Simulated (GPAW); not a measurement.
# Cost against accuracy in the optics of TiO2 (model structure)

How far do the settings move the optical read-outs of TiO2 (model structure)? The cell was made here by substitution or stacking, whether or not such a phase is known. The cell given below was relaxed beforehand with the unnamed code.

Main program and level: GPAW 26.7.0; DFT, revPBE, plane-wave PAW (GPAW data sets), scalar-relativistic, RPA, optical limit.

### Step 1. Set-up

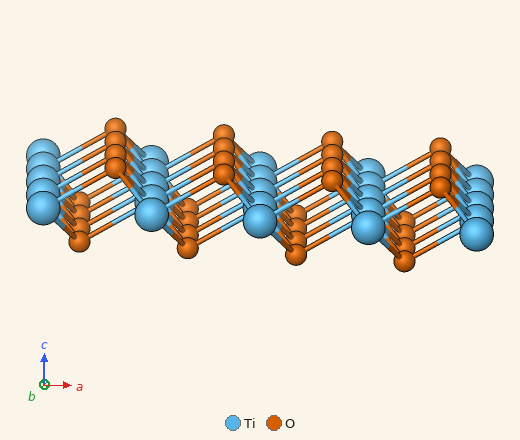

The cell as given, nearly edge on (titanium blue, oxygen orange). 4×4×1 cells are drawn. Some periodic images of atoms are drawn too.

The cell holds 3 atoms: 1 Ti and 2 O. Cell: a = 3.005 Å, b = 3.005 Å, c = 18.803 Å, α = 90.0°, β = 90.0°, γ = 120.0°. All S replaced by O in a single layer of TiS2. Vacuum lies along c.

Structure file:

```cif
data_structure
_symmetry_space_group_name_H-M 'P 1'
_symmetry_Int_Tables_number 1
_cell_length_a 3.0052
_cell_length_b 3.0052
_cell_length_c 18.8032
_cell_angle_alpha 90.000
_cell_angle_beta 90.000
_cell_angle_gamma 120.000
_cell_volume 147.06
loop_
_atom_site_label
_atom_site_type_symbol
_atom_site_fract_x
_atom_site_fract_y
_atom_site_fract_z
_atom_site_occupancy
Ti1 Ti 0.00000 0.00000 0.50000 1
O2 O 0.66667 0.33333 0.55153 1
O3 O 0.33333 0.66667 0.44847 1
```

### Step 2. Bands for the response

At the fixed density, many empty bands are solved on the mesh of the response, since the spectrum sums over them.

This step: DFT, revPBE, plane-wave PAW (GPAW data sets), scalar-relativistic, bands at fixed density (GPAW 26.7.0).

File nscf.py:

```python
from ase.dft.bandgap import bandgap
from gpaw import GPAW, FermiDirac

calc = GPAW('gs.gpw').fixed_density(kpts={'size': (24, 24, 1), 'gamma': True}, nbands=34, convergence={'bands': 28},
                                    occupations=FermiDirac(0.001), txt='nscf.txt')
print('gap (eV)', bandgap(calc, output=None)[0])
print('direct gap (eV)', bandgap(calc, direct=True, output=None)[0])
calc.write('full.gpw', mode='all')
```

The run is started by

```sh
> OMP_NUM_THREADS=1 python nscf.py
```

Numbers of over 12 decimals in the logs are rounded to 6 here.

What it wrote:

```text
Diagonalizing LCAO Hamiltonian
Converting LCAO to pw mode
convergence criteria:
- Maximum integral of absolute [eigenst]ate change: 4e-08 eV^2 / valence electron
maximum number of iterations: 150

SCF iterations
|iter     |      energy | eigst |  dens |
|iter:   1||             | +2.61 |       |
|iter:   2||             | +1.26 |       |
|iter:   3||             | -0.09 |       |
[...]
|iter:   7||             | -5.42 |       |
|iter:   8||             | -6.54 |       |
|iter:   9||             | -7.46c|       |
SCF steps: 9
  __  _  _
 | _ |_)|_||  |
 |__||  | ||/\| - 26.7.0

Versions:
  Python: 3.12.14
  ASE:    3.29.0
  Numpy:  2.5.5
  Scipy:  1.18.1
  Libxc:  7.0.0

Input parameters:
  mode=PW(ecut=450.000000),
  convergence={'bands': 28},
  gpts=array([15, 15, 96]),
  kpts=MonkhorstPack(size=(24, 24, 1), gamma=True),
  maxiter=150,
  nbands=34,
  occupations=Occupations(name='fermi-dirac', width=0.001, fixmagmom=False),
  parallel={},
  xc=XC(name='revPBE')

--- standard output ---
gap (eV) 2.699010
direct gap (eV) 2.876524
```

Run time: 2.8 min. Hardware: 1 thread of Arm Neoverse V2, shared host; peak memory 0.55 GiB.

Numbers from this step:

| Property | Result |
| --- | --- |
| gap on the k-mesh | 2.699 eV |
| direct gap on the mesh | 2.877 eV |

### Step 3. Dielectric function, RPA

Transitions between filled and empty bands, summed over the zone, give the optical response, so mesh, band count and broadening shape it.

The induced potential is part of this response.

This step: DFT, revPBE, plane-wave PAW (GPAW data sets), scalar-relativistic, RPA, optical limit (GPAW 26.7.0).

File df.py:

```python
from gpaw.response.df import DielectricFunction

df = DielectricFunction('full.gpw', frequencies={'type': 'nonlinear', 'domega0': 0.03, 'omega2': 8},
                        ecut=50,
                        eta=0.15,
                        nbands=28,
                        truncation='2D',
                        txt='df.txt')
for direction in ['x', 'z']:
    df.get_polarizability(xc='RPA', direction=direction, filename=f'df_{direction}.csv')
```

The run is started by

```sh
> OMP_NUM_THREADS=1 python df.py
```

What it wrote:

```text
Using integrator: PointIntegrator
NonLinearFrequencyDescriptor(from 0.000 to 75.754 eV, 514 points)
Nonperiodic BCs:  [False False  True]
Using integrator: PointIntegrator
NonLinearFrequencyDescriptor(from 0.000 to 75.754 eV, 514 points)
Nonperiodic BCs:  [False False  True]

Calculating chi0 body with:
    Ground state adapter containing:
    Number of spins: 1
    Number of kpoints: 576
    Number of irreducible kpoints: 157
    Number of completely occupied states: 12
    Number of partially occupied states: 12

    Linear response parametrization:
    q_c: [0.0, 0.0, 0.0]
[...]
Calculating chi0 optical extensions with:
    Ground state adapter containing:
    Number of spins: 1
    Number of kpoints: 576
    Number of irreducible kpoints: 157
    Number of completely occupied states: 12
    Number of partially occupied states: 12

    Linear response parametrization:
    Number of frequency points: 514
    Planewave cutoff: 50.0
    Number of bands: 28
    Number of planewaves: 123
    Broadening (eta): 0.15
Integrating chi0 head and wings.

Symmetries of q_c:
    Direct symmetries (Uq -> q): 2
    Indirect symmetries (TUq -> q): 2
In total 4 allowed symmetries.

157 groups of equivalent kpoints. 72.743056% reduction.

Integral kind: spectral function wings
```

The job ended after 28 s (1 thread; peak memory 0.62 GiB).

Numbers from this step:

- static polarisability along x: 1.925 Å
- strongest absorbance peak: 6.996 eV
- peak absorbance: 13.79 %

Values under the direct gap are tails of Lorentzian lines. The absorbance of the free sheet, E ∥ x by photon energy; read off at these points:

| photon energy (eV) | absorbance of the free sheet, E ∥ x (%) |
| --- | --- |
| 0.00 | 0 |
| 0.50 | 0.00383 |
| 1.00 | 0.0169 |
| 1.50 | 0.0454 |
| 2.00 | 0.110 |
| 2.50 | 0.324 |
| 3.00 | 2.12 |
| 3.50 | 4.00 |
| 4.00 | 4.79 |
| 4.38 | 8.46 |
| 4.50 | 8.02 |
| 5.00 | 6.96 |
| 5.50 | 7.51 |
| 6.00 | 10.9 |
| 6.50 | 11.8 |
| 7.00 | 13.8 |
| 7.50 | 9.29 |
| 7.79 | 10.4 |
| 8.00 | 7.84 |
| 8.50 | 5.22 |
| 9.00 | 3.96 |

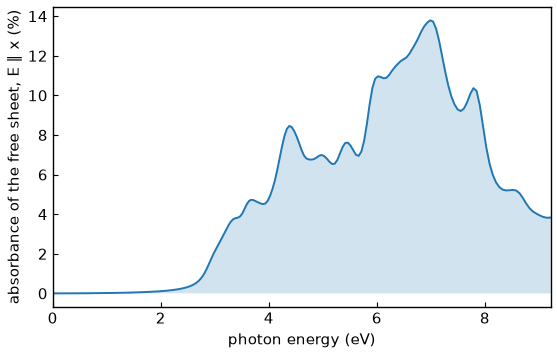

Absorbance of the free sheet, E ∥ x against photon energy.

### Step 4. Broadening, 0.02 eV

The broadening is typed; it stands in for lifetimes and for the finite mesh, and it sets peak heights.

File df.py:

```python
from gpaw.response.df import DielectricFunction

df = DielectricFunction('full.gpw', frequencies={'type': 'nonlinear', 'domega0': 0.03, 'omega2': 8},
                        ecut=50,
                        eta=0.02,
                        nbands=28,
                        truncation='2D',
                        txt='df.txt')
for direction in ['x']:
    df.get_polarizability(xc='RPA', direction=direction, filename=f'df_{direction}.csv')
```

The run is started by

```sh
> OMP_NUM_THREADS=1 python df.py
```

What it wrote:

```text
Using integrator: PointIntegrator
NonLinearFrequencyDescriptor(from 0.000 to 75.754 eV, 514 points)
Nonperiodic BCs:  [False False  True]
Using integrator: PointIntegrator
NonLinearFrequencyDescriptor(from 0.000 to 75.754 eV, 514 points)
Nonperiodic BCs:  [False False  True]

Calculating chi0 body with:
    Ground state adapter containing:
    Number of spins: 1
    Number of kpoints: 576
    Number of irreducible kpoints: 157
    Number of completely occupied states: 12
    Number of partially occupied states: 12

    Linear response parametrization:
    q_c: [0.0, 0.0, 0.0]
[...]
Calculating chi0 optical extensions with:
    Ground state adapter containing:
    Number of spins: 1
    Number of kpoints: 576
    Number of irreducible kpoints: 157
    Number of completely occupied states: 12
    Number of partially occupied states: 12

    Linear response parametrization:
    Number of frequency points: 514
    Planewave cutoff: 50.0
    Number of bands: 28
    Number of planewaves: 123
    Broadening (eta): 0.02
Integrating chi0 head and wings.

Symmetries of q_c:
    Direct symmetries (Uq -> q): 2
    Indirect symmetries (TUq -> q): 2
In total 4 allowed symmetries.

157 groups of equivalent kpoints. 72.743056% reduction.

Integral kind: spectral function wings
```

It took 27 s on 1 thread; peak memory 0.62 GiB.

Numbers from this step:

- static polarisability along x: 1.926 Å

The sum runs over mesh points 0.10 Å⁻¹ apart with no interpolation, so peaks are partly noise of the mesh and static values carry its error.

The absorbance of the free sheet has structure finer than the step of the table below, so its rows give means over 0.5 eV, whole bins alone (the curve runs from 0 to 9.22 eV). Peaks (eV: height): base run 4.38: 8.46, 6.99: 13.8; broadening, 0.02 eV 4.33: 12.7, 4.93: 8.49, 5.42: 10.0, 5.97: 14.9, 6.44: 13.7, 7.04: 18.0, 7.85: 15.1.

The runs together. Absorbance of the free sheet against photon energy; means over each step:

| photon energy (eV) | base run (%) | broadening, 0.02 eV (%) |
| --- | --- | --- |
| 0.5 | 0.00421 | 5.6e-4 |
| 1.0 | 0.0175 | 0.00234 |
| 1.5 | 0.0468 | 0.00627 |
| 2.0 | 0.115 | 0.0155 |
| 2.5 | 0.371 | 0.0552 |
| 3.0 | 2.09 | 2.10 |
| 3.5 | 4.13 | 4.66 |
| 4.0 | 5.27 | 4.79 |
| 4.5 | 7.71 | 8.76 |
| 5.0 | 6.78 | 6.59 |
| 5.5 | 7.24 | 6.76 |
| 6.0 | 10.2 | 10.9 |
| 6.5 | 11.9 | 12.4 |
| 7.0 | 13.1 | 14.8 |
| 7.5 | 9.84 | 9.05 |
| 8.0 | 7.95 | 8.24 |
| 8.5 | 5.14 | 4.83 |

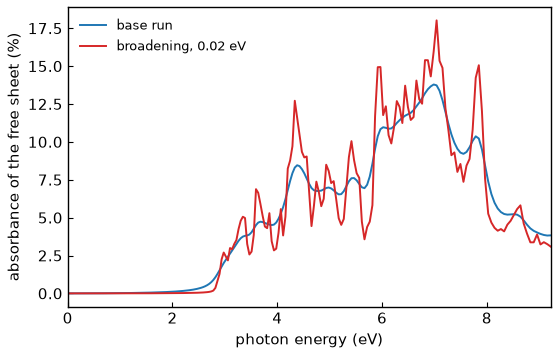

Absorbance of the free sheet, plotted against photon energy.

The static polarisability hardly moves (1.925 to 1.926 Å), at about the same cost with the bands' step included (this step alone took 27 s, against 28 s). The two runs hold different numbers of directions, so their times don't compare closely.

### Step 5. Tetrahedron sum

Another way to do the sum over the zone.

Changes to df.py since step 4:

```diff
@@ -4,5 +4,6 @@
                         ecut=50,
-                        eta=0.02,
+                        eta=0.15,
                         nbands=28,
                         truncation='2D',
+                        integrationmode='tetrahedron integration',
                         txt='df.txt')
```

The run is started by

```sh
> OMP_NUM_THREADS=1 python df.py
```

What it wrote:

```text
Using integrator: TetrahedronIntegrator
NonLinearFrequencyDescriptor(from 0.000 to 75.754 eV, 514 points)
Nonperiodic BCs:  [False False  True]
Using integrator: TetrahedronIntegrator
NonLinearFrequencyDescriptor(from 0.000 to 75.754 eV, 514 points)
Nonperiodic BCs:  [False False  True]

Calculating chi0 body with:
    Ground state adapter containing:
    Number of spins: 1
    Number of kpoints: 576
    Number of irreducible kpoints: 157
    Number of completely occupied states: 12
    Number of partially occupied states: 12

    Linear response parametrization:
[...]
157 groups of equivalent kpoints. 72.743056% reduction.

Calculating chi0 optical extensions with:
    Ground state adapter containing:
    Number of spins: 1
    Number of kpoints: 576
    Number of irreducible kpoints: 157
    Number of completely occupied states: 12
    Number of partially occupied states: 12

    Linear response parametrization:
    Number of frequency points: 514
    Planewave cutoff: 50.0
    Number of bands: 28
    Number of planewaves: 123
    Broadening (eta): 0.15
Integrating chi0 head and wings.

Symmetries of q_c:
    Direct symmetries (Uq -> q): 2
    Indirect symmetries (TUq -> q): 2
In total 4 allowed symmetries.

157 groups of equivalent kpoints. 72.743056% reduction.
```

It took 57 s on 1 thread; peak memory 0.62 GiB.

Numbers from this step:

- static polarisability along x: 1.897 Å
- strongest absorbance peak: 6.920 eV
- peak absorbance: 13.72 %

The tetrahedron sum gives smoother curves; where it departs from the point sum, at least one of the two isn't converged on this mesh.

The runs together. Table of absorbance of the free sheet by photon energy; read off at these points:

| photon energy (eV) | base run (%) | tetrahedron sum (%) |
| --- | --- | --- |
| 0.00 | 0 | 0 |
| 0.50 | 0.00383 | 0.00363 |
| 1.00 | 0.0169 | 0.0159 |
| 1.50 | 0.0454 | 0.0421 |
| 2.00 | 0.110 | 0.0993 |
| 2.50 | 0.324 | 0.263 |
| 3.00 | 2.12 | 1.53 |
| 3.50 | 4.00 | 4.05 |
| 4.00 | 4.79 | 4.81 |
| 4.38 | 8.46 | 8.33 |
| 4.50 | 8.02 | 7.87 |
| 5.00 | 6.96 | 6.99 |
| 5.50 | 7.51 | 7.78 |
| 6.00 | 10.9 | 11.4 |
| 6.50 | 11.8 | 12.2 |
| 6.93 | 13.7 | 13.7 |
| 7.00 | 13.8 | 13.5 |
| 7.50 | 9.29 | 9.03 |
| 7.79 | 10.4 | 10.3 |
| 8.00 | 7.84 | 7.63 |
| 8.50 | 5.22 | 5.15 |
| 9.00 | 3.96 | 4.04 |

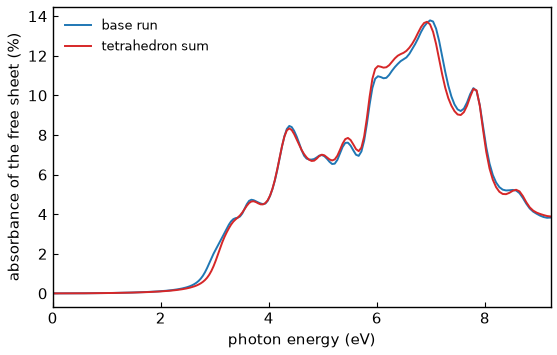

Absorbance of the free sheet, plotted against photon energy.

The static polarisability goes from 1.92 to 1.90 Å and the strongest peak goes from 7.00 to 6.92 eV, at about the same cost with the bands' step included (this step alone took 57 s, against 28 s). The two runs hold different numbers of directions, so their times don't compare closely.

### Step 6. One more variant

In this try the input is made faulty on purpose, to show what that does.

File df.py:

```python
from gpaw.response.df import DielectricFunction

df = DielectricFunction('full.gpw', frequencies={'type': 'nonlinear', 'domega0': 0.03, 'omega2': 8},
                        ecut=1,
                        eta=0.15,
                        nbands=28,
                        truncation='2D',
                        txt='df.txt')
for direction in ['x']:
    df.get_polarizability(xc='RPA', direction=direction, filename=f'df_{direction}.csv')
```

The run is started by

```sh
> OMP_NUM_THREADS=1 python df.py
```

What it wrote:

```text
Using integrator: PointIntegrator
NonLinearFrequencyDescriptor(from 0.000 to 75.754 eV, 514 points)
Nonperiodic BCs:  [False False  True]
Using integrator: PointIntegrator
NonLinearFrequencyDescriptor(from 0.000 to 75.754 eV, 514 points)
Nonperiodic BCs:  [False False  True]

Calculating chi0 body with:
    Ground state adapter containing:
    Number of spins: 1
    Number of kpoints: 576
    Number of irreducible kpoints: 157
    Number of completely occupied states: 12
    Number of partially occupied states: 12

    Linear response parametrization:
    q_c: [0.0, 0.0, 0.0]
    Number of frequency points: 514
    Planewave cutoff: 1.0
    Number of bands: 28
    Number of planewaves: 3
    Broadening (eta): 0.15

Integrating chi0 body.

Symmetries of q_c:
    Direct symmetries (Uq -> q): 2
    Indirect symmetries (TUq -> q): 2
In total 4 allowed symmetries.

157 groups of equivalent kpoints. 72.743056% reduction.

Integral kind: spectral function

Calculating chi0 optical extensions with:
    Ground state adapter containing:
    Number of spins: 1
    Number of kpoints: 576
    Number of irreducible kpoints: 157
    Number of completely occupied states: 12
    Number of partially occupied states: 12

    Linear response parametrization:
    Number of frequency points: 514
    Planewave cutoff: 1.0
    Number of bands: 28
    Number of planewaves: 3
    Broadening (eta): 0.15
Integrating chi0 head and wings.

Symmetries of q_c:
    Direct symmetries (Uq -> q): 2
    Indirect symmetries (TUq -> q): 2
In total 4 allowed symmetries.

157 groups of equivalent kpoints. 72.743056% reduction.

Integral kind: spectral function wings
```

It took 23 s on 1 thread; peak memory 0.28 GiB.

The run finished. A setting was moved off its sound value on purpose, so it serves as a test and not as the result.

The fault put into the input: a local-field cutoff so low that hardly any G vector is left.

The base run's input doesn't have this fault.

The static polarisability goes from 1.92 to 1.95 Å and the strongest peak hardly moves (6.996 to 6.986 eV), at about the same cost with the bands' step included (this step alone took 23 s, against 28 s).

The runs together. The absorbance of the free sheet by photon energy; read off at these points:

| photon energy (eV) | sound run (%) | this run (%) |
| --- | --- | --- |
| 0.00 | 0 | 0 |
| 0.50 | 0.00383 | 0.00395 |
| 1.00 | 0.0169 | 0.0174 |
| 1.50 | 0.0454 | 0.0470 |
| 2.00 | 0.110 | 0.115 |
| 2.50 | 0.324 | 0.345 |
| 3.00 | 2.12 | 2.32 |
| 3.50 | 4.00 | 4.27 |
| 4.00 | 4.79 | 4.94 |
| 4.38 | 8.46 | 8.31 |
| 4.50 | 8.02 | 7.72 |
| 5.00 | 6.96 | 6.66 |
| 5.50 | 7.51 | 7.19 |
| 6.00 | 10.9 | 11.1 |
| 6.50 | 11.8 | 11.7 |
| 7.00 | 13.8 | 14.1 |
| 7.50 | 9.29 | 9.54 |
| 7.79 | 10.4 | 10.5 |
| 8.00 | 7.84 | 7.63 |
| 8.50 | 5.22 | 5.23 |
| 9.00 | 3.96 | 4.08 |

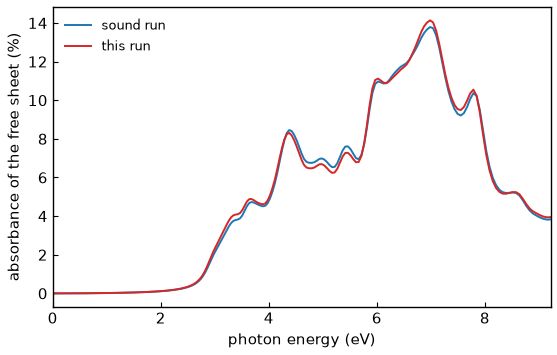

Absorbance of the free sheet against photon energy.

### Step 7. Local-field cutoff, 15 eV

Local fields come from the short-wavelength part of the response; the cutoff sets how many plane waves describe it.

File df.py:

```python
from gpaw.response.df import DielectricFunction

df = DielectricFunction('full.gpw', frequencies={'type': 'nonlinear', 'domega0': 0.03, 'omega2': 8},
                        ecut=15,
                        eta=0.15,
                        nbands=28,
                        truncation='2D',
                        txt='df.txt')
for direction in ['z']:
    df.get_polarizability(xc='RPA', direction=direction, filename=f'df_{direction}.csv')
```

The run is started by

```sh
> OMP_NUM_THREADS=1 python df.py
```

What it wrote:

```text
Using integrator: PointIntegrator
NonLinearFrequencyDescriptor(from 0.000 to 75.754 eV, 514 points)
Nonperiodic BCs:  [False False  True]
Using integrator: PointIntegrator
NonLinearFrequencyDescriptor(from 0.000 to 75.754 eV, 514 points)
Nonperiodic BCs:  [False False  True]

Calculating chi0 body with:
    Ground state adapter containing:
    Number of spins: 1
    Number of kpoints: 576
    Number of irreducible kpoints: 157
    Number of completely occupied states: 12
    Number of partially occupied states: 12

    Linear response parametrization:
    q_c: [0.0, 0.0, 0.0]
[...]
Calculating chi0 optical extensions with:
    Ground state adapter containing:
    Number of spins: 1
    Number of kpoints: 576
    Number of irreducible kpoints: 157
    Number of completely occupied states: 12
    Number of partially occupied states: 12

    Linear response parametrization:
    Number of frequency points: 514
    Planewave cutoff: 15.0
    Number of bands: 28
    Number of planewaves: 11
    Broadening (eta): 0.15
Integrating chi0 head and wings.

Symmetries of q_c:
    Direct symmetries (Uq -> q): 2
    Indirect symmetries (TUq -> q): 2
In total 4 allowed symmetries.

157 groups of equivalent kpoints. 72.743056% reduction.

Integral kind: spectral function wings
```

Elapsed: 23 s, on 1 thread; peak memory 0.28 GiB.

The local-field cutoff is low, so local fields may not be converged.

(Continued in part 2 of 2.)

[Machine, clock and banner lines and Python warnings are left out of the logs.]

[Logs are printed without paths, hosts, clocks, repeated set-up lines and the standing remarks that a program may print on its own settings, such as how far it seeks lower states.]

[Hosts, paths, dates, database ids (printed as entryN), source tags and the programs' standing remarks are cut or masked in the printed files.]
